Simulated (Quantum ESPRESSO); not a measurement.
# SrCo2P2: parallel and opposed starts

A self-consistent run ends on one state, which hangs on the start. Several orders of SrCo2P2 are started in Quantum ESPRESSO and their energies compared.

Main program and level: Quantum ESPRESSO 7.5; PBE; plane waves with GBRV 1.5 PBE potentials, no spin-orbit coupling.

## Step 1: The starting structure

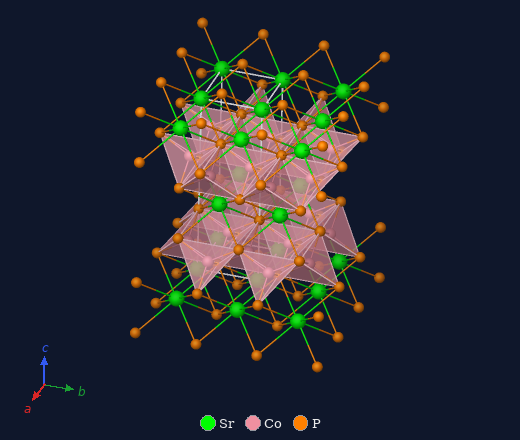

Start, viewed slightly off an axis; strontium green, cobalt pink, phosphorus orange. 2×2×1 cells are drawn. This picture shows the conventional cell, with its axes. Some periodic images of atoms are drawn too.

The cell comes from the Crystallography Open Database.

## Step 2: Start 1: ferro ++

The signs are those of the starting moments on the seeded atoms, the atoms that are given a moment.

File pw.in:

```
&CONTROL
  calculation = 'scf'
  prefix = 'pwscf'
  outdir = './tmp'
  pseudo_dir = './pseudo'
  disk_io = 'nowf'
/
&SYSTEM
  ibrav = 0
  celldm(1) = 8
  nat = 5
  ntyp = 3
  ecutwfc = 40
  ecutrho = 280
  nbnd = 39
  occupations = 'smearing'
  smearing = 'fd'
  degauss = 0.00367493
  nspin = 2
  starting_magnetization(1) = 0
  starting_magnetization(2) = 0.1176
  starting_magnetization(3) = 0
/
&ELECTRONS
  conv_thr = 1d-08
  electron_maxstep = 150
  mixing_beta = 0.3
/
ATOMIC_SPECIES
Sr     87.6200 sr_pbe_v1.uspp.F.UPF
Co     58.9332 co_pbe_v1.2.uspp.F.UPF
P      30.9738 p_pbe_v1.5.uspp.F.UPF
CELL_PARAMETERS alat
  -0.4481013073019    0.4481013073019    1.3712325191816
   0.4481013073019   -0.4481013073019    1.3712325191816
   0.4481013073019    0.4481013073019   -1.3712325191816
ATOMIC_POSITIONS crystal
Sr      0.0000000000    0.0000000000    0.0000000000
Co      0.7500000000    0.2500000000    0.5000000000
Co      0.2500000000    0.7500000000    0.5000000000
P       0.3525000000    0.3525000000    0.0000000000
P       0.6475000000    0.6475000000    0.0000000000
K_POINTS automatic
12 12 12 0 0 0
```

On the command line:

```console
> OMP_NUM_THREADS=1 mpirun -n 4 pw.x -nk 4 -in pw.in > pw.out
```

The program printed:

```text
Program PWSCF v.7.5 starts

     Message from routine setup:
     using ibrav=0 with symmetry is DISCOURAGED, use correct ibrav instead

     K-points division:     npool     =       4
     Subspace diagonalization in iterative solution of the eigenvalue problem:

     G-vector sticks info
     --------------------
     sticks:   dense  smooth     PW     G-vecs:    dense   smooth      PW
     Sum        2469    1421    515                44547    19313    4195

     Using Slab Decomposition

     bravais-lattice index     =            0
     lattice parameter (alat)  =       8.0000  a.u.
     unit-cell volume          =     563.8888 (a.u.)^3
     number of atoms/cell      =            5
     number of atomic types    =            3
     number of electrons       =        54.00
     number of Kohn-Sham states=           39
     kinetic-energy cutoff     =      40.0000  Ry
     charge density cutoff     =     280.0000  Ry
     scf convergence threshold =      1.0E-08
     mixing beta               =       0.3000
     number of iterations used =            8  plain     mixing
     Exchange-correlation=  SLA  PW   PBX  PBC
                           (   1   4   3   4   0   0   0)

     celldm(1)=   8.000000  celldm(2)=   0.000000  celldm(3)=   0.000000
     celldm(4)=   0.000000  celldm(5)=   0.000000  celldm(6)=   0.000000

     crystal axes: (cart. coord. in units of alat)
               a(1) = (  -0.448101   0.448101   1.371233 )
               a(2) = (   0.448101  -0.448101   1.371233 )
               a(3) = (   0.448101   0.448101  -1.371233 )

     reciprocal axes: (cart. coord. in units 2 pi/alat)
               b(1) = ( -0.000000  1.115819  0.364635 )
               b(2) = (  1.115819 -0.000000  0.364635 )
               b(3) = (  1.115819  1.115819  0.000000 )

     PseudoPot. # 1 for Sr read from file:
     sr_pbe_v1.uspp.F.UPF
     Pseudo is Ultrasoft + core correction, Zval = 10.0
     Generated by new atomic code, or converted to UPF format
     Using radial grid of  883 points,  6 beta functions with:
                l(1) =   0
                l(2) =   0
                l(3) =   1
                l(4) =   1
                l(5) =   2
                l(6) =   2
     Q(r) pseudized with  6 coefficients,  rinner =    1.400   1.400   1.400
                                                       1.400   1.400

     PseudoPot. # 2 for Co read from file:
     co_pbe_v1.2.uspp.F.UPF
     Pseudo is Ultrasoft + core correction, Zval = 17.0
     Generated by new atomic code, or converted to UPF format
     Using radial grid of  863 points,  6 beta functions with:
                l(1) =   0
                l(2) =   0
                l(3) =   1
                l(4) =   1
                l(5) =   2
                l(6) =   2
     Q(r) pseudized with  8 coefficients,  rinner =    1.200   1.200   1.200
                                                       1.200   1.200

     PseudoPot. # 3 for P  read from file:
     p_pbe_v1.5.uspp.F.UPF
     Pseudo is Ultrasoft + core correction, Zval =  5.0
     Generated by new atomic code, or converted to UPF format
     Using radial grid of  903 points,  6 beta functions with:
                l(1) =   0
                l(2) =   0
                l(3) =   1
                l(4) =   1
                l(5) =   2
                l(6) =   2
     Q(r) pseudized with  8 coefficients,  rinner =    1.300   1.300   1.300
                                                       1.300   1.300

     atomic species   valence    mass     pseudopotential
     Sr               10.00    87.62000     Sr( 1.00)
     Co               17.00    58.93320     Co( 1.00)
     P                 5.00    30.97380     P ( 1.00)

     Starting magnetic structure
     atomic species   magnetization
     Sr              0.000
     Co              0.118
     P               0.000

     16 Sym. Ops., with inversion, found

   Cartesian axes

     site n.     atom                  positions (alat units)
         1        Sr     tau(   1) = (   0.0000000   0.0000000   0.0000000  )
         2        Co     tau(   2) = (   0.0000000   0.4481013   0.6856163  )
         3        Co     tau(   3) = (   0.4481013   0.0000000   0.6856163  )
         4        P      tau(   4) = (  -0.0000000   0.0000000   0.9667189  )
         5        P      tau(   5) = (  -0.0000000  -0.0000000   1.7757461  )

     number of k points=   163  Fermi-Dirac smearing, width (Ry)=  0.0037

     Number of k-points >= 100: set verbosity='high' to print them.

     Dense  grid:    44547 G-vectors     FFT dimensions: (  72,  72,  72)

     Smooth grid:    19313 G-vectors     FFT dimensions: (  50,  50,  50)

     Check: negative core charge=   -0.000019
     Generating pointlists ...
     new r_m :   0.3101 (alat units)  2.4810 (a.u.) for type    1
     new r_m :   0.2182 (alat units)  1.7456 (a.u.) for type    2
     new r_m :   0.2182 (alat units)  1.7456 (a.u.) for type    3

     Initial potential from superposition of free atoms

     starting charge      51.9660, renormalised to      54.0000

     negative rho (up, down):  3.305E-02 3.305E-02
     Starting wfcs are   47 randomized atomic wfcs

     Self-consistent Calculation

     iteration #  1     ecut=    40.00 Ry     beta= 0.30
     Davidson diagonalization with overlap
     ethr =  1.00E-02,  avg # of iterations =  4.2

     negative rho (up, down):  3.241E-02 3.241E-02

     total energy              =    -690.70756033 Ry
     estimated scf accuracy    <      21.21896052 Ry

     total magnetization       =     1.95 Bohr mag/cell
     absolute magnetization    =     2.54 Bohr mag/cell

     iteration #  2     ecut=    40.00 Ry     beta= 0.30
     Davidson diagonalization with overlap
     ethr =  1.00E-02,  avg # of iterations =  3.0

     negative rho (up, down):  3.217E-02 3.216E-02

     total energy              =    -697.01481002 Ry
     estimated scf accuracy    <      30.27032522 Ry

     total magnetization       =     0.17 Bohr mag/cell
     absolute magnetization    =     0.22 Bohr mag/cell

     iteration #  3     ecut=    40.00 Ry     beta= 0.30
     Davidson diagonalization with overlap
     ethr =  1.00E-02,  avg # of iterations =  2.0

     negative rho (up, down):  3.210E-02 3.210E-02

     total energy              =    -697.72013742 Ry
     estimated scf accuracy    <       2.87311651 Ry

     total magnetization       =     0.95 Bohr mag/cell
     absolute magnetization    =     1.13 Bohr mag/cell

     [... further iterations left out ...]

     iteration # 15     ecut=    40.00 Ry     beta= 0.30
     Davidson diagonalization with overlap
     ethr =  3.40E-09,  avg # of iterations =  2.3

     negative rho (up, down):  3.286E-02 3.287E-02

     total energy              =    -698.45945649 Ry
     estimated scf accuracy    <       0.00000068 Ry

     total magnetization       =     0.75 Bohr mag/cell
     absolute magnetization    =     0.84 Bohr mag/cell

     iteration # 16     ecut=    40.00 Ry     beta= 0.30
     Davidson diagonalization with overlap
     ethr =  1.26E-09,  avg # of iterations =  2.6

     negative rho (up, down):  3.286E-02 3.287E-02

     total energy              =    -698.45945680 Ry
     estimated scf accuracy    <       0.00000007 Ry

     total magnetization       =     0.74 Bohr mag/cell
     absolute magnetization    =     0.84 Bohr mag/cell

     iteration # 17     ecut=    40.00 Ry     beta= 0.30
     Davidson diagonalization with overlap
     ethr =  1.21E-10,  avg # of iterations =  3.7

     negative rho (up, down):  3.286E-02 3.287E-02

     total energy              =    -698.45945685 Ry
     estimated scf accuracy    <       0.00000005 Ry

     total magnetization       =     0.74 Bohr mag/cell
     absolute magnetization    =     0.84 Bohr mag/cell

     iteration # 18     ecut=    40.00 Ry     beta= 0.30
     Davidson diagonalization with overlap
     ethr =  8.65E-11,  avg # of iterations =  2.0

     negative rho (up, down):  3.286E-02 3.287E-02

     Magnetic moment per site  (integrated on atomic sphere of radius R)
     atom   1 (R=0.310)  charge=  8.1972  magn=  0.0096
     atom   2 (R=0.218)  charge= 15.1054  magn=  0.3607
     atom   3 (R=0.218)  charge= 15.1054  magn=  0.3607
     atom   4 (R=0.218)  charge=  2.5680  magn= -0.0001
     atom   5 (R=0.218)  charge=  2.5680  magn= -0.0001

     End of self-consistent calculation

     Number of k-points >= 100: set verbosity='high' to print the bands.

     the Fermi energy is    12.0973 ev

!    total energy              =    -698.45945686 Ry
     estimated scf accuracy    <          7.0E-09 Ry
     smearing contrib. (-TS)   =      -0.00221322 Ry
     internal energy E=F+TS    =    -698.45724364 Ry

     The total energy is F=E-TS. E is the sum of the following terms:
     one-electron contribution =    -571.22782983 Ry
     hartree contribution      =     310.30154799 Ry
     xc contribution           =     -95.70857029 Ry
     ewald contribution        =    -341.82239152 Ry

     total magnetization       =     0.74 Bohr mag/cell
     absolute magnetization    =     0.84 Bohr mag/cell

     convergence has been achieved in  18 iterations

=------------------------------------------------------------------------------=
   JOB DONE.
=------------------------------------------------------------------------------=
```

Wall time 8.6 min (4 MPI ranks of Arm Neoverse V2, shared host); peak memory 1.1 GiB.

Spin moment in the atom's sphere by atom:

| atom | spin moment in the atom's sphere (μB) |
| --- | --- |
| Sr1 | 0.010 |
| Co2 | 0.361 |
| Co3 | 0.361 |
| P4 | 0.000 |
| P5 | 0.000 |

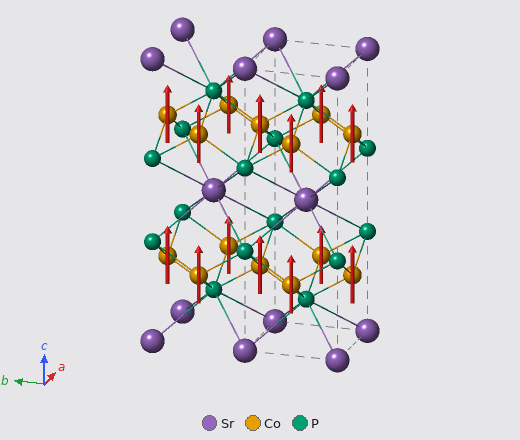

Spin moment in the atom's sphere as arrows, the longest 0.361 μB. Up and down stand for the sign. Arrows give size and sign along the axis of quantisation, drawn up and down the page. 1×2×1 conventional cells are drawn. Some periodic images of atoms are drawn too.

Read from the output:

| Quantity | Value |
| --- | --- |
| smearing term TS | 0.03011 eV |
| magnetization | 0.743 μB |
| absolute magnetization | 0.836 μB |
| final state | ferromagnetic |

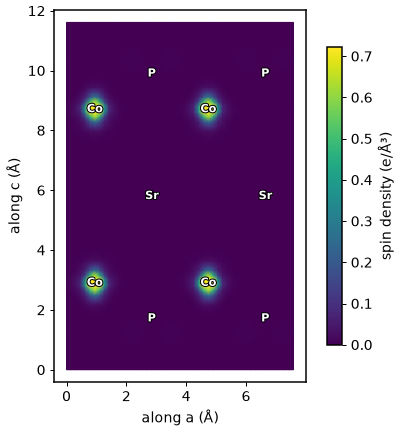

Spin density in the ac plane of the conventional cell at fractional y = 0.000, with atoms of Sr and Co and P within 0.2 Å of it. The map starts off the cell's origin, so that atoms lie inside it.

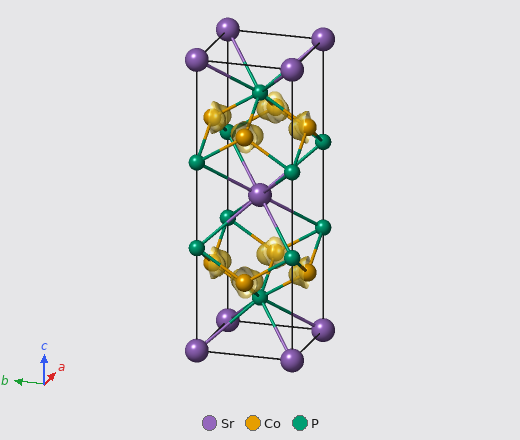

Surface of spin density = 0.078 e/Å³, which holds about 70 % of the integral of its size.

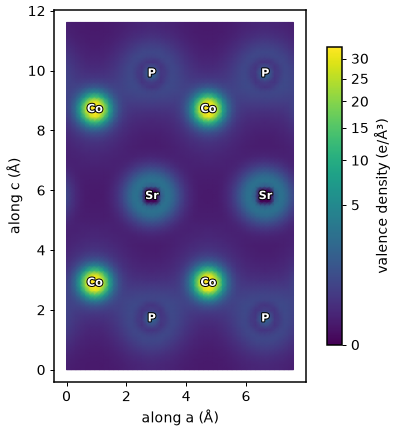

Valence density in the ac plane of the conventional cell at fractional y = 0.000, with atoms of Sr and Co and P within 0.2 Å of it. It is the smooth field of the valence electrons, not physical close to the nuclei. The map starts off the cell's origin, so that atoms lie inside it. The colour scale is stretched toward low values.

## Step 3: Run 2, typed as antiferro +−

pw.in, as its differences from that of step 2:

```diff
@@ -11,6 +11,6 @@
   nat = 5
-  ntyp = 3
+  ntyp = 4
   ecutwfc = 40
   ecutrho = 280
-  nbnd = 39
+  nbnd = 37
   occupations = 'smearing'
@@ -21,3 +21,4 @@
   starting_magnetization(2) = 0.1176
-  starting_magnetization(3) = 0
+  starting_magnetization(3) = -0.1176
+  starting_magnetization(4) = 0
 /
@@ -30,3 +31,4 @@
 Sr     87.6200 sr_pbe_v1.uspp.F.UPF
-Co     58.9332 co_pbe_v1.2.uspp.F.UPF
+Co1    58.9332 co_pbe_v1.2.uspp.F.UPF
+Co2    58.9332 co_pbe_v1.2.uspp.F.UPF
 P      30.9738 p_pbe_v1.5.uspp.F.UPF
@@ -38,4 +40,4 @@
 Sr      0.0000000000    0.0000000000    0.0000000000
-Co      0.7500000000    0.2500000000    0.5000000000
-Co      0.2500000000    0.7500000000    0.5000000000
+Co1     0.7500000000    0.2500000000    0.5000000000
+Co2     0.2500000000    0.7500000000    0.5000000000
 P       0.3525000000    0.3525000000    0.0000000000
```

The program printed:

```text
[banner, memory and clock lines left out]
Program PWSCF v.7.5 starts

     Message from routine setup:
     using ibrav=0 with symmetry is DISCOURAGED, use correct ibrav instead

     bravais-lattice index     =            0
     lattice parameter (alat)  =       8.0000  a.u.
     unit-cell volume          =     563.8888 (a.u.)^3
     number of atoms/cell      =            5
     number of atomic types    =            4
     number of electrons       =        54.00
     number of Kohn-Sham states=           37
     kinetic-energy cutoff     =      40.0000  Ry
     charge density cutoff     =     280.0000  Ry
     scf convergence threshold =      1.0E-08
     mixing beta               =       0.3000
     number of iterations used =            8  plain     mixing
     Exchange-correlation=  SLA  PW   PBX  PBC
                           (   1   4   3   4   0   0   0)

     celldm(1)=   8.000000  celldm(2)=   0.000000  celldm(3)=   0.000000
     celldm(4)=   0.000000  celldm(5)=   0.000000  celldm(6)=   0.000000

     crystal axes: (cart. coord. in units of alat)
               a(1) = (  -0.448101   0.448101   1.371233 )
               a(2) = (   0.448101  -0.448101   1.371233 )
               a(3) = (   0.448101   0.448101  -1.371233 )

     reciprocal axes: (cart. coord. in units 2 pi/alat)
               b(1) = ( -0.000000  1.115819  0.364635 )
               b(2) = (  1.115819 -0.000000  0.364635 )
               b(3) = (  1.115819  1.115819  0.000000 )

     PseudoPot. # 1 for Sr read from file:
     sr_pbe_v1.uspp.F.UPF
     Pseudo is Ultrasoft + core correction, Zval = 10.0

     PseudoPot. # 2 for Co read from file:
     co_pbe_v1.2.uspp.F.UPF
     Pseudo is Ultrasoft + core correction, Zval = 17.0

     PseudoPot. # 3 for Co read from file:
     co_pbe_v1.2.uspp.F.UPF
     Pseudo is Ultrasoft + core correction, Zval = 17.0

     PseudoPot. # 4 for P  read from file:
     p_pbe_v1.5.uspp.F.UPF
     Pseudo is Ultrasoft + core correction, Zval =  5.0

     atomic species   valence    mass     pseudopotential
     Sr               10.00    87.62000     Sr( 1.00)
     Co1              17.00    58.93320     Co( 1.00)
     Co2              17.00    58.93320     Co( 1.00)
     P                 5.00    30.97380     P ( 1.00)

     Starting magnetic structure
     atomic species   magnetization
     Sr              0.000
     Co1             0.118
     Co2            -0.118
     P               0.000

      8 Sym. Ops. (no inversion) found

   Cartesian axes

     site n.     atom                  positions (alat units)
         1        Sr     tau(   1) = (   0.0000000   0.0000000   0.0000000  )
         2        Co1    tau(   2) = (   0.0000000   0.4481013   0.6856163  )
         3        Co2    tau(   3) = (   0.4481013   0.0000000   0.6856163  )
         4        P      tau(   4) = (  -0.0000000   0.0000000   0.9667189  )
         5        P      tau(   5) = (  -0.0000000  -0.0000000   1.7757461  )

     number of k points=   163  Fermi-Dirac smearing, width (Ry)=  0.0037

     Number of k-points >= 100: set verbosity='high' to print them.

     Dense  grid:    44547 G-vectors     FFT dimensions: (  72,  72,  72)

     Smooth grid:    19313 G-vectors     FFT dimensions: (  50,  50,  50)

     Check: negative core charge=   -0.000019
     Generating pointlists ...
     new r_m :   0.3101 (alat units)  2.4810 (a.u.) for type    1
     new r_m :   0.2182 (alat units)  1.7456 (a.u.) for type    2
     new r_m :   0.2182 (alat units)  1.7456 (a.u.) for type    3
     new r_m :   0.2182 (alat units)  1.7456 (a.u.) for type    4

     Initial potential from superposition of free atoms

     starting charge      51.9660, renormalised to      54.0000

     negative rho (up, down):  3.305E-02 3.305E-02
     Starting wfcs are   47 randomized atomic wfcs

     Self-consistent Calculation

     iteration #  1     ecut=    40.00 Ry     beta= 0.30
     Davidson diagonalization with overlap
     ethr =  1.00E-02,  avg # of iterations =  3.5

     negative rho (up, down):  3.240E-02 3.240E-02

     total energy              =    -690.87671423 Ry
     estimated scf accuracy    <      20.82666311 Ry

     total magnetization       =    -0.00 Bohr mag/cell
     absolute magnetization    =     2.42 Bohr mag/cell

     iteration #  2     ecut=    40.00 Ry     beta= 0.30
     Davidson diagonalization with overlap
     ethr =  1.00E-02,  avg # of iterations =  3.0

     negative rho (up, down):  3.216E-02 3.216E-02

     total energy              =    -696.99148456 Ry
     estimated scf accuracy    <      29.83232667 Ry

     total magnetization       =     0.00 Bohr mag/cell
     absolute magnetization    =     0.21 Bohr mag/cell

     [... further iterations left out ...]

     iteration # 21     ecut=    40.00 Ry     beta= 0.30
     Davidson diagonalization with overlap
     ethr =  2.75E-10,  avg # of iterations =  2.5

     negative rho (up, down):  3.286E-02 3.286E-02

     total energy              =    -698.45832995 Ry
     estimated scf accuracy    <       0.00000001 Ry

     total magnetization       =     0.00 Bohr mag/cell
     absolute magnetization    =     0.00 Bohr mag/cell

     iteration # 22     ecut=    40.00 Ry     beta= 0.30
     Davidson diagonalization with overlap
     ethr =  2.69E-11,  avg # of iterations =  4.5

     negative rho (up, down):  3.286E-02 3.286E-02

     Magnetic moment per site  (integrated on atomic sphere of radius R)
     atom   1 (R=0.310)  charge=  8.1979  magn= -0.0000
     atom   2 (R=0.218)  charge= 15.1043  magn= -0.0002
     atom   3 (R=0.218)  charge= 15.1043  magn=  0.0001
     atom   4 (R=0.218)  charge=  2.5671  magn=  0.0000
     atom   5 (R=0.218)  charge=  2.5671  magn=  0.0000

     End of self-consistent calculation

     Number of k-points >= 100: set verbosity='high' to print the bands.

     the Fermi energy is    12.1274 ev

!    total energy              =    -698.45832998 Ry
     estimated scf accuracy    <          3.2E-09 Ry
     smearing contrib. (-TS)   =      -0.00329732 Ry
     internal energy E=F+TS    =    -698.45503266 Ry

     The total energy is F=E-TS. E is the sum of the following terms:
     one-electron contribution =    -571.15086960 Ry
     hartree contribution      =     310.21322526 Ry
     xc contribution           =     -95.69499680 Ry
     ewald contribution        =    -341.82239152 Ry

     total magnetization       =    -0.00 Bohr mag/cell
     absolute magnetization    =     0.00 Bohr mag/cell

     convergence has been achieved in  22 iterations
```

The job ended after 9.2 min (4 MPI ranks; peak memory 1.2 GiB).

Spin moment in the atom's sphere by atom:

| atom | spin moment in the atom's sphere (μB) |
| --- | --- |
| Sr1 | 0.0000 |
| Co2 | -0.0002 |
| Co3 | 0.0001 |
| P4 | 0.0000 |
| P5 | 0.0000 |

Read from the output:

* smearing term TS: 0.04486 eV
* magnetization: 0 μB
* absolute magnetization: 0 μB
* final state: non-magnetic

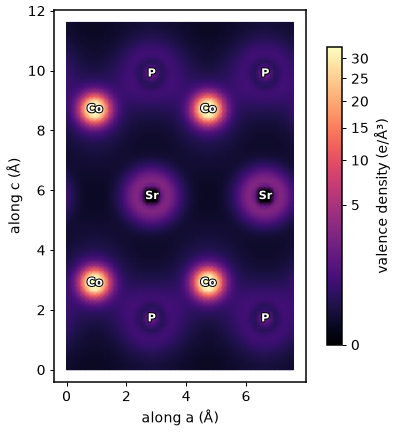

Valence density in the ac plane of the conventional cell at fractional y = 0.000, with atoms of Sr and Co and P within 0.2 Å of it. It is the smooth field of the valence electrons, not physical close to the nuclei. The map starts off the cell's origin, so that atoms lie inside it. The colour scale is stretched toward low values.

(Continued in part 2 of 2.)

[Logs and program files are shortened in this print: banners, set-up blocks, solver, clock and traceback lines can be left out without a mark of their own.]

[Logs are printed without paths, hosts, clocks, repeated set-up lines and the standing remarks that a program may print on its own settings, such as how far it seeks lower states.]

[Hosts, paths, dates, database ids (printed as entryN), source tags and the programs' standing remarks are cut or masked in the printed files.]

[Where a cell is said to come from a database of computed structures, the database is the Materials Project.]
